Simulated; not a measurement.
**Be_K (+1) in a 64-atom cell of KBr (Fm-3m)**

One charge state (+1) of a substitutional impurity in KBr (Fm-3m), run in a cell of 64 host atoms with 1 K taken out and 1 Be put in.

Method: plane-wave PAW DFT, PBE; relaxation and single points of a defect supercell at fixed charge in a uniform background.

## Step 1: The starting structure

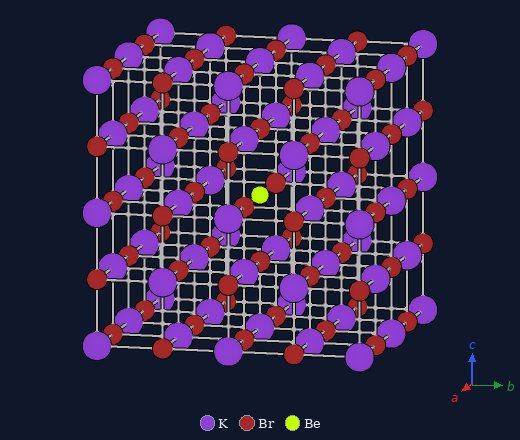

The cell as given, slightly off an axis (potassium purple, bromine red, beryllium green). Some periodic images of atoms are drawn too.

The cell holds 64 atoms: 31 K, 32 Br and 1 Be. Its edges and angles: a = 13.402 Å, b = 13.402 Å, c = 13.402 Å, α = 90.0°, β = 90.0°, γ = 90.0°. It derives from KBr (space group Fm-3m). Nearest the centre at fractional (0.500, 0.500, 0.500): Be57 at 0.00 Å, Br63 at 3.35 Å, Br62 at 3.35 Å, Br61 at 3.35 Å, Br31 at 3.35 Å, Br46 at 3.35 Å, Br53 at 3.35 Å, K28 at 4.74 Å. The cell carries charge +1.

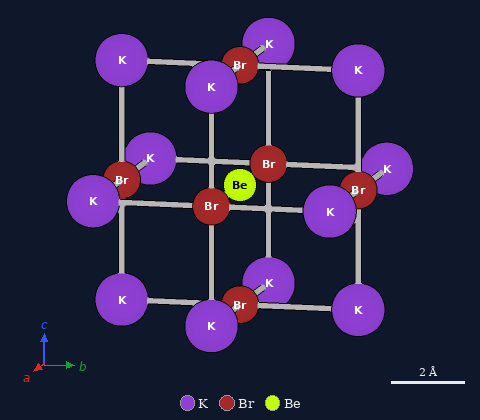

The atoms within 5 Å of the centre.

Coordinates:

```xyz
64
Lattice="13.4017 0.0000 0.0000 0.0000 13.4017 0.0000 0.0000 0.0000 13.4017" Properties=species:S:1:pos:R:3 pbc="T T T"
K     0.0000    0.0000    0.0000
K     0.0000    3.3504    3.3504
K     3.3504    0.0000    3.3504
K     3.3504    3.3504    0.0000
Br    0.0000    0.0000    3.3504
Br    0.0000    3.3504    0.0000
Br    3.3504    0.0000    0.0000
Br    3.3504    3.3504    3.3504
K     0.0000    0.0000    6.7009
K     0.0000    3.3504   10.0513
K     3.3504    0.0000   10.0513
K     3.3504    3.3504    6.7009
Br    0.0000    0.0000   10.0513
Br    0.0000    3.3504    6.7009
Br    3.3504    0.0000    6.7009
Br    3.3504    3.3504   10.0513
K     0.0000    6.7009    0.0000
K     0.0000   10.0513    3.3504
K     3.3504    6.7009    3.3504
K     3.3504   10.0513    0.0000
Br    0.0000    6.7009    3.3504
Br    0.0000   10.0513    0.0000
Br    3.3504    6.7009    0.0000
Br    3.3504   10.0513    3.3504
K     0.0000    6.7009    6.7009
K     0.0000   10.0513   10.0513
K     3.3504    6.7009   10.0513
K     3.3504   10.0513    6.7009
Br    0.0000    6.7009   10.0513
Br    0.0000   10.0513    6.7009
Br    3.3504    6.7009    6.7009
Br    3.3504   10.0513   10.0513
K     6.7009    0.0000    0.0000
K     6.7009    3.3504    3.3504
K    10.0513    0.0000    3.3504
K    10.0513    3.3504    0.0000
Br    6.7009    0.0000    3.3504
Br    6.7009    3.3504    0.0000
Br   10.0513    0.0000    0.0000
Br   10.0513    3.3504    3.3504
K     6.7009    0.0000    6.7009
K     6.7009    3.3504   10.0513
K    10.0513    0.0000   10.0513
K    10.0513    3.3504    6.7009
Br    6.7009    0.0000   10.0513
Br    6.7009    3.3504    6.7009
Br   10.0513    0.0000    6.7009
Br   10.0513    3.3504   10.0513
K     6.7009    6.7009    0.0000
K     6.7009   10.0513    3.3504
K    10.0513    6.7009    3.3504
K    10.0513   10.0513    0.0000
Br    6.7009    6.7009    3.3504
Br    6.7009   10.0513    0.0000
Br   10.0513    6.7009    0.0000
Br   10.0513   10.0513    3.3504
Be    6.7009    6.7009    6.7009
K     6.7009   10.0513   10.0513
K    10.0513    6.7009   10.0513
K    10.0513   10.0513    6.7009
Br    6.7009    6.7009   10.0513
Br    6.7009   10.0513    6.7009
Br   10.0513    6.7009    6.7009
Br   10.0513   10.0513   10.0513
```

The host's dielectric constants go in as inputs: 2.50 for the electrons alone, 5.66 with the ions, from a response run on this crystal (DFPT, PBE) at that run's own cell.

The cell's shortest repeat is 13.4 Å.

## Step 2: Relaxing the atoms, PBE

Random displacements of about 0.03 Å break the site symmetry at the start, so that the relaxation can reach a distorted minimum if there is one. Forces are taken at the zone centre alone. The cell holds 1 electron fewer than the neutral one, with a uniform background that keeps it neutral on the whole.

qp1.relax_smeared/input.yaml reads:

```yaml
crystal:
  lattice:
    - [6.70085131, 0.0, 0.0]
    - [0.0, 6.70085131, 0.0]
    - [0.0, 0.0, 6.70085131]
  atoms:
    - { symbol: K, position: [0.0, 0.0, 0.0] }
    - { symbol: K, position: [0.0, 0.5, 0.5] }
    - { symbol: K, position: [0.5, 0.0, 0.5] }
    - { symbol: K, position: [0.5, 0.5, 0.0] }
    - { symbol: Br, position: [0.0, 0.0, 0.5] }
    - { symbol: Br, position: [0.0, 0.5, 0.0] }
    - { symbol: Br, position: [0.5, 0.0, 0.0] }
    - { symbol: Br, position: [0.5, 0.5, 0.5] }
  supercell: [2, 2, 2]
  defects: [{ substitution: { at: 56, symbol: Be } }]
total_charge: 1
basis:
  ecutwfc: 420
  xc_grid: 2
hamiltonian:
  xc: pbe
  pseudopotentials: { kind: paw, paw: { folder: soft_1 } }
kpoints:
  mp_grid: { grid: [1, 1, 1] }
scf:
  occupations: { method: fermi_dirac, width: 0.01 }
  max_iter: 60
output:
  forces: true
  charged_corrections: { epsilon: 2.5, static_epsilon: 5.66 }
relax:
  f_tol: 0.008
  max_steps: 80
  random_displacement: { amplitude: 0.03, seed: 5 }
checkpoint:
  write: "../qp1.relax_smeared.run"
  compress: false
  write_wavefunctions: true
  write_every: 100000
```

The run is started by

```bash
$ dft run input.yaml --threads 4 --pin off --max-ram 7536MiB --backend cpu --events-out ev --progress --plain --runs-dir out
```

Numbers of over 12 decimals in the logs are rounded to 6 here.

The program printed:

```text
[... repeated set-up lines and file paths are left out, and long positions are rounded to six places ...]
Engine: dft, aarch64-unknown-linux-gnu
Pseudopotentials: kind: paw
Pseudopotential: K, paw, valence charge 9, recommended cutoff 420 eV (normal), soft_1/K.paw
Pseudopotential: Br, paw, valence charge 7, recommended cutoff 420 eV (normal), soft_1/Br.paw
Pseudopotential: Be, paw, valence charge 2, recommended cutoff 420 eV (normal), soft_1/Be.paw
Functional definition: PBE
  parameter kappa = 0.804
  parameter beta = 0.066725
  exchange = pbe_x(kappa = kappa, mu = beta*pi^2/3)
  correlation = pbe_c(beta = beta)
Crystal: 64 atoms, lattice volume = 2407.021 Å³
Basis set: ecut = 420 eV, 47089 PW (Γ), exchange–correlation on 180×180×180 points (8 copies of the dense FFT grid, shifted against one another)
Bands: 316, of which v1, the nominal top of the filled ones, is band 252 counted from 1 (251 counted from 0)
Symmetry: 1 space group operations
k-points: 1
Non-local potential: K, projectors of the file, l = 0: 3, l = 1: 2, l = 2: 2
Non-local potential: Br, projectors of the file, l = 0: 2, l = 1: 2, l = 2: 2
Non-local potential: Be, projectors of the file, l = 0: 2, l = 1: 2, l = 2: 1
PAW form: soft (Blöchl's): semilocal exchange-correlation on the pseudo side does not see the compensation charge
PAW one-centre angular grid: K, 110 points (default); XC on 64 Gauss nodes
PAW one-centre angular grid: Br, 110 points (default); XC on 64 Gauss nodes
PAW one-centre angular grid: Be, 110 points (default); XC on 64 Gauss nodes
Initial density: superposition of atomic densities (chi_scale 0.1, normalization cell), built separately for each of the 2 bonded fragments (scf.initial_density.interfragment_charge_transfer: auto; true builds it for the cell as a whole; [...]
Initial wavefunctions: pseudopotential atomic-orbital guess
Functional: x = pbe(κ = 0.804, μ = 0.219515), c = pbe(β = 0.066725)
SCF iter   1: F=—  HF=-136962.699673 eV  |F-HF|=—  |Δ(HF+E_count)|=         —  Δρ=3.65e-2  dr2=6.59e1  ethr=3.10e-3  ⟨swp⟩=6.0  Hψ=1208  notcnv=0  defer=41
preconditioner: auto → Resta (q_TF=auto, 2.102 Å⁻¹)  ε∞=2.3  [insulator: Δε(μ)=2.633 eV  Ē_g=13.811 eV  σ=0.010 eV  W_gap=1.00  n_scr=388 (ndim 8)  ℏωp=15.9 eV  f_vac=0.000  D(μ)=0.00/eV (n_scr^D=0)  ε∞_Penn≈2.3]
SCF iter   2: F=—  HF=-136938.172454 eV  |F-HF|=—  |Δ(HF+E_count)|=    2.45e1  Δρ=1.19e-2  dr2=8.32e0  ethr=3.10e-3  ⟨swp⟩=4.0  Hψ=629  notcnv=0  defer=59
SCF iter   3: F=—  HF=-136935.037710 eV  |F-HF|=—  |Δ(HF+E_count)|=    3.13e0  Δρ=4.71e-3  dr2=7.59e-1  ethr=1.65e-3  ⟨swp⟩=3.0  Hψ=563  notcnv=0  defer=59
SCF iter   4: F=—  HF=-136935.097576 eV  |F-HF|=—  |Δ(HF+E_count)|=   5.99e-2  Δρ=1.36e-3  dr2=1.04e-1  ethr=1.51e-4  ⟨swp⟩=3.0  Hψ=470  notcnv=0  defer=59
SCF iter   5: F=—  HF=-136935.108018 eV  |F-HF|=—  |Δ(HF+E_count)|=   1.04e-2  Δρ=4.54e-4  dr2=1.44e-2  ethr=2.07e-5  ⟨swp⟩=3.0  Hψ=488  notcnv=0  defer=59
SCF iter   6: F=—  HF=-136935.113454 eV  |F-HF|=—  |Δ(HF+E_count)|=   5.44e-3  Δρ=2.14e-4  dr2=1.93e-3  ethr=2.86e-6  ⟨swp⟩=3.0  Hψ=363  notcnv=0  defer=59
SCF iter   7: F=—  HF=-136935.115994 eV  |F-HF|=—  |Δ(HF+E_count)|=   2.54e-3  Δρ=5.51e-5  dr2=1.12e-4  ethr=3.83e-7  ⟨swp⟩=2.0  Hψ=483  notcnv=0  defer=59
SCF iter   8: F=—  HF=-136935.116687 eV  |F-HF|=—  |Δ(HF+E_count)|=   6.93e-4  Δρ=1.63e-5  dr2=1.05e-5  ethr=2.22e-8  ⟨swp⟩=2.0  Hψ=573  notcnv=0  defer=59
SCF iter   9: F=-136935.116707 eV  HF=-136935.116706 eV  |F-HF|=5.04e-7  |Δ(HF+E_count)|=   1.87e-5  Δρ=4.23e-6  dr2=7.49e-7  ethr=3.17e-10  ⟨swp⟩=4.0  Hψ=1029  notcnv=0
SCF 1 converged in 9 iterations: F = -136935.116707 eV  dr2 = 7.49e-7
  greatest PAW one-centre occupation: 0.987 electrons in one spin orbital (limit 2), on the K atom at site 49 (counted from 0), in its partial waves of l = 0
relax step   1: F+E_penalty+E_count = -136935.11670664 eV  Δ(F+E_penalty+E_count) = +0.000e0 eV  max|allowed force component| = 1.006e0 eV/Å  Δτ_max = 0.0000 Å  (9 SCF iters, dr2 threshold 1.60e-6 eV, accepted)
[... the SCF cycles and remarks between the steps are left out from here to the last step ...]
relax step   2: F+E_penalty+E_count = -136936.27181479 eV  Δ(F+E_penalty+E_count) = -1.155e0 eV  max|allowed force component| = 9.731e-1 eV/Å  Δτ_max = 0.1964 Å  (5 SCF iters, dr2 threshold 6.32e-5 eV, accepted)
relax step   3: F+E_penalty+E_count = -136937.20537025 eV  Δ(F+E_penalty+E_count) = -9.336e-1 eV  max|allowed force component| = 9.472e-1 eV/Å  Δτ_max = 0.1950 Å  (5 SCF iters, dr2 threshold 5.92e-5 eV, accepted)
relax step   4: F+E_penalty+E_count = -136937.93973440 eV  Δ(F+E_penalty+E_count) = -7.344e-1 eV  max|allowed force component| = 8.394e-1 eV/Å  Δτ_max = 0.1950 Å  (5 SCF iters, dr2 threshold 1.00e-4 eV, accepted)
relax step   5: F+E_penalty+E_count = -136938.44726188 eV  Δ(F+E_penalty+E_count) = -5.075e-1 eV  max|allowed force component| = 4.168e-1 eV/Å  Δτ_max = 0.1951 Å  (5 SCF iters, dr2 threshold 1.00e-4 eV, accepted)
relax step   6: F+E_penalty+E_count = -136938.62998666 eV  Δ(F+E_penalty+E_count) = -1.827e-1 eV  max|allowed force component| = 5.852e-1 eV/Å  Δτ_max = 0.1945 Å  (5 SCF iters, dr2 threshold 4.28e-5 eV, accepted)
relax step   7: F+E_penalty+E_count = -136938.88232504 eV  Δ(F+E_penalty+E_count) = -2.523e-1 eV  max|allowed force component| = 6.076e-1 eV/Å  Δτ_max = 0.2000 Å  (5 SCF iters, dr2 threshold 8.44e-5 eV, accepted)
relax step   8: F+E_penalty+E_count = -136939.18578199 eV  Δ(F+E_penalty+E_count) = -3.035e-1 eV  max|allowed force component| = 3.606e-1 eV/Å  Δτ_max = 0.1965 Å  (5 SCF iters, dr2 threshold 1.00e-4 eV, accepted)
relax step   9: F+E_penalty+E_count = -136939.35840047 eV  Δ(F+E_penalty+E_count) = -1.726e-1 eV  max|allowed force component| = 3.245e-1 eV/Å  Δτ_max = 0.1939 Å  (5 SCF iters, dr2 threshold 4.58e-5 eV, accepted)
relax step  10: F+E_penalty+E_count = -136939.50268335 eV  Δ(F+E_penalty+E_count) = -1.443e-1 eV  max|allowed force component| = 1.230e-1 eV/Å  Δτ_max = 0.2000 Å  (5 SCF iters, dr2 threshold 3.71e-5 eV, accepted)
relax step  11: F+E_penalty+E_count = -136939.55613383 eV  Δ(F+E_penalty+E_count) = -5.345e-2 eV  max|allowed force component| = 3.301e-2 eV/Å  Δτ_max = 0.2000 Å  (6 SCF iters, dr2 threshold 2.18e-6 eV, accepted)
relax step  12: F+E_penalty+E_count = -136939.53707276 eV  Δ(F+E_penalty+E_count) = +1.906e-2 eV  max|allowed force component| = 1.013e-1 eV/Å  Δτ_max = 0.0958 Å  (7 SCF iters, rejected (line search))
relax step  13: F+E_penalty+E_count = -136939.55944965 eV  Δ(F+E_penalty+E_count) = -3.316e-3 eV  max|allowed force component| = 5.777e-3 eV/Å  Δτ_max = 0.0360 Å  (6 SCF iters, dr2 threshold 7.84e-8 eV, accepted)
relax step  14: F+E_penalty+E_count = -136939.55944965 eV  Δ(F+E_penalty+E_count) = -2.270e-9 eV  max|allowed force component| = 5.786e-3 eV/Å  Δτ_max = 0.0000 Å  (4 SCF iters, accepted)
SCF iter   1: F=—  HF=-136939.560289 eV  |F-HF|=—  |Δ(HF+E_count)|=         —  Δρ=2.64e-4  dr2=2.28e-3  ethr=3.86e-6  ⟨swp⟩=5.0  Hψ=855  notcnv=0  defer=57
SCF iter   2: F=—  HF=-136939.559526 eV  |F-HF|=—  |Δ(HF+E_count)|=   7.63e-4  Δρ=8.77e-5  dr2=2.11e-4  ethr=4.53e-7  ⟨swp⟩=2.0  Hψ=467  notcnv=0  defer=57
SCF iter   3: F=—  HF=-136939.559501 eV  |F-HF|=—  |Δ(HF+E_count)|=   2.48e-5  Δρ=2.78e-5  dr2=1.30e-5  ethr=4.18e-8  ⟨swp⟩=2.0  Hψ=450  notcnv=0  defer=57
SCF iter   4: F=—  HF=-136939.559645 eV  |F-HF|=—  |Δ(HF+E_count)|=   1.44e-4  Δρ=6.08e-6  dr2=7.24e-7  ethr=2.58e-9  ⟨swp⟩=2.0  Hψ=514  notcnv=0  defer=57
SCF iter   5: F=—  HF=-136939.559647 eV  |F-HF|=—  |Δ(HF+E_count)|=   1.88e-6  Δρ=1.42e-6  dr2=6.99e-8  ethr=1.27e-11  ⟨swp⟩=4.0  Hψ=1045  notcnv=0
SCF iter   6: F=-136939.559647 eV  HF=-136939.559647 eV  |F-HF|=3.14e-9  |Δ(HF+E_count)|=   2.94e-8  Δρ=4.86e-7  dr2=6.79e-9  ethr=1.27e-11  ⟨swp⟩=4.0  Hψ=910  notcnv=0
SCF 15 converged in 6 iterations: F = -136939.559647 eV  dr2 = 6.79e-9
relax step  15: F+E_penalty+E_count = -136939.55964695 eV  Δ(F+E_penalty+E_count) = -1.973e-4 eV  max|allowed force component| = 2.380e-3 eV/Å  Δτ_max = 0.0093 Å  (6 SCF iters, accepted)
NSCF: frozen V_eff on 1 k-points
the band table was solved once a step of the walk had ended and its energy, with any forces and stress, was formed, with the checks that follow a solve (1362 applications of the Hamiltonian). They found nothing against the state; [...]
SCF converged after 6 iterations
Free energy (F): -136939.559647 eV
Harris-Foulkes:  -136939.559647 eV  (|F-HF|=3.14e-9)
Internal energy: -136939.559647 eV  (E = F + TS)
E sigma→0 (E₀):  -136939.559647 eV
Fermi energy:    2.930387 eV
--- Per-component energies (eV) ---
  E_band       = -4360.989020
  E_kinetic    = 12138.518427
  E_local      = -26574.215138  (includes V_loc(G=0)·N_el)
  E_nonlocal   = 2036.124059
  E_hartree    = 8879.850424
  E_xc         = -10534.969009
  E_vxc        = -8649.644868  (∫ρ·V_xc dr)
  E_paw        = -98336.193691  (= ΣΔE_a)
  E_vpaw       = -1071.472268  (= ΣTr[D̂ρ^β])
  E_aug_tail   = -0.000185  (compensation charges beyond the density's cutoff)
  E_ewald      = -24548.674534
  E_smearing   = -0.000000  (= −TS)
  E_closure    = 0.000000  (closes the sum)
  E_deformation_potential = 8.861540  (in the stress; not in F)
  Σ components = -136939.559647   (vs F -136939.559647, Δ=0.00e0)
--- Forces (eV/Å), atoms counted from 1 ---
  atom   1  K     -0.00027781    -0.00000622     0.00024293
  atom   2  K      0.00028771    -0.00053309    -0.00009668
  [... 9 atoms left out ...]
  atom  12  K      0.00073343     0.00021826    -0.00019016
  [... 18 atoms left out ...]
  atom  31  Br    -0.00020627     0.00017044    -0.00064641
  [... 2 atoms left out ...]
  atom  34  K     -0.00022983    -0.00036306    -0.00047672
  [... 7 atoms left out ...]
  atom  42  K      0.00021031     0.00023147    -0.00072889
  [... 3 atoms left out ...]
  atom  46  Br    -0.00217821    -0.00091026     0.00234194
  [... 6 atoms left out ...]
  atom  53  Br     0.00058544     0.00004739    -0.00050357
  [... 3 atoms left out ...]
  atom  57  Be     0.00173630    -0.00030835    -0.00148503
  [... 3 atoms left out ...]
  atom  61  Br     0.00059133     0.00018707    -0.00028067
  atom  62  Br    -0.00219038     0.00070442     0.00238005
  atom  63  Br     0.00051563     0.00002955    -0.00060624
  [... 1 atom left out ...]
  max |Σ_I F_I| component: 1.74e-5 eV/Å
--- Charged-cell corrections in eV (Makov–Payne, q = +1.000 e, ε = 5.660) ---
  F (periodic)     = -136939.559647  (uncorrected; the corrections below are reported, never added to it)
  E_corr1          = +0.269309  (monopole, q²α_M/2εL)
  F Makov-Payne    = -136939.290338  (F + E_corr1; no measured alignment; for a localised charge, not one spread in a band: unchecked)
  no potential alignment in this run, which stands beside a crystal: run the host's input off dft write-host-input, and read the two finished runs by dft place-levels (neither reads a slab, a wire or a sheet, whose cell leaves a vacuum)
--- Band table (eV) ---
  k-point 0: bands = ["-27.7504", "-27.3364", "-27.3364", "-27.3356", [... 308 left out ...] "8.3074", "8.4630", "8.4856", "8.5592"]
--- Relaxed structure (15 steps of the walk, 14 accepted, 0 SCFs on fresh bases) ---
  F+E_penalty+E_count = -136939.55964695 eV   max|allowed force component| = 2.380e-3 eV/Å
  atoms:
    - { symbol: K, position: [-0.000449, 1.8509743051773745e-5, 0.000304] }
    - { symbol: K, position: [0.001603, 0.250774, 0.249679] }
    [... 9 atoms left out ...]
    - { symbol: K, position: [0.251556, 0.248913, 0.502337] }
    [... 18 atoms left out ...]
    - { symbol: Br, position: [0.277785, 0.500035, 0.523082] }
    [... 2 atoms left out ...]
    - { symbol: K, position: [0.502097, 0.259470, 0.240432] }
    [... 7 atoms left out ...]
    - { symbol: K, position: [0.497518, 0.248913, 0.748297] }
    [... 3 atoms left out ...]
    - { symbol: Br, position: [0.497586, 0.353685, 0.502260] }
    [... 6 atoms left out ...]
    - { symbol: Br, position: [0.502243, 0.500015, 0.227193] }
    [... 3 atoms left out ...]
    - { symbol: Be, position: [0.443261, 0.500056, 0.556591] }
    [... 3 atoms left out ...]
    - { symbol: Br, position: [0.476780, 0.500035, 0.722073] }
    - { symbol: Br, position: [0.497563, 0.646463, 0.502283] }
    - { symbol: Br, position: [0.772664, 0.500018, 0.497614] }
    [... 1 atom left out ...]
```

Wall time 2.7 min (4 threads of Arm Neoverse V2, shared host); peak memory 2.4 GiB; 10 min of CPU time.

Step by step:

| step | energy less that of the first step (eV) | largest force component (eV/Å) |
| --- | --- | --- |
| 1 | 0.0000 | 1.0057 |
| 2 | -1.1551 | 0.9731 |
| 3 | -2.0887 | 0.9472 |
| 4 | -2.8230 | 0.8394 |
| 5 | -3.3306 | 0.4168 |
| 6 | -3.5133 | 0.5852 |
| 7 | -3.7656 | 0.6076 |
| 8 | -4.0691 | 0.3606 |
| 9 | -4.2417 | 0.3245 |
| 10 | -4.3860 | 0.1230 |
| 11 | -4.4394 | 0.0330 |
| 12 | -4.4204 | 0.1013 |
| 13 | -4.4427 | 0.0058 |
| 14 | -4.4427 | 0.0058 |
| 15 | -4.4429 | 0.0024 |

Relaxation step 12 was tried and not accepted.

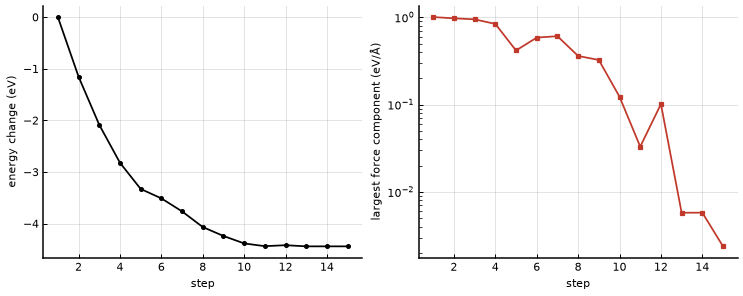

Energy and largest force along the relaxation.

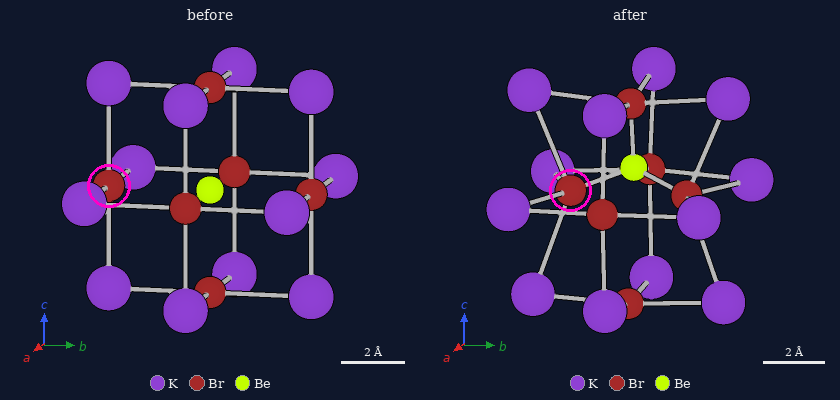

Before and after: the atoms that start within 5 Å of the centre. Br46, which moves most, is ringed if it is among them.

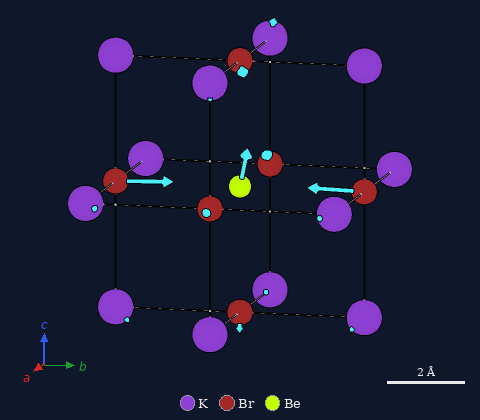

Displacements in the relaxation from the typed sites near the centre, scaled, the mean shift taken out; the longest in the cell stands for 1.39 Å.

The atoms that moved most (Å, from the sites as typed, ahead of the random displacement, the mean shift of all atoms taken out):

| atom | dx | dy | dz | length |
| --- | --- | --- | --- | --- |
| Br46 | -0.033 | 1.389 | 0.033 | 1.390 |
| Br62 | -0.034 | -1.388 | 0.034 | 1.389 |
| Be57 | -0.761 | 0.001 | 0.761 | 1.077 |
| Br31 | 0.371 | 0.000 | 0.312 | 0.485 |
| Br61 | -0.312 | 0.000 | -0.371 | 0.485 |
| Br63 | 0.303 | 0.000 | -0.029 | 0.304 |
| Br53 | 0.029 | 0.000 | -0.303 | 0.304 |
| K27 | -0.214 | 0.000 | 0.214 | 0.302 |

The largest force component ends at 0.0024 eV/Å, within the tolerance of 0.008 eV/Å. The energy fell by 4.44 eV, counted from the randomly displaced start.

Neighbours of Be57 at the end:

| atom | distance (Å) |
| --- | --- |
| Br46 | 2.215 |
| Br62 | 2.216 |
| Br31 | 2.263 |
| Br61 | 2.263 |
| K27 | 3.963 |
| K28 | 4.296 |
| K58 | 4.296 |
| K12 | 4.296 |
| K42 | 4.296 |

[end of part 1 of 2]

[Logs are printed without paths, hosts, clocks, repeated set-up lines and the standing remarks that a program may print on its own settings, such as how far it seeks lower states.]

[Hosts, paths, dates, database ids (printed as entryN), source tags and the programs' standing remarks are cut or masked in the printed files.]

[A defect's name tells the site on which it was built; relaxed atoms can leave that site.]

[For some hosts the program warned that the k-mesh of the response run may be too coarse for force constants and the static dielectric constant; such warnings are not shown here.]
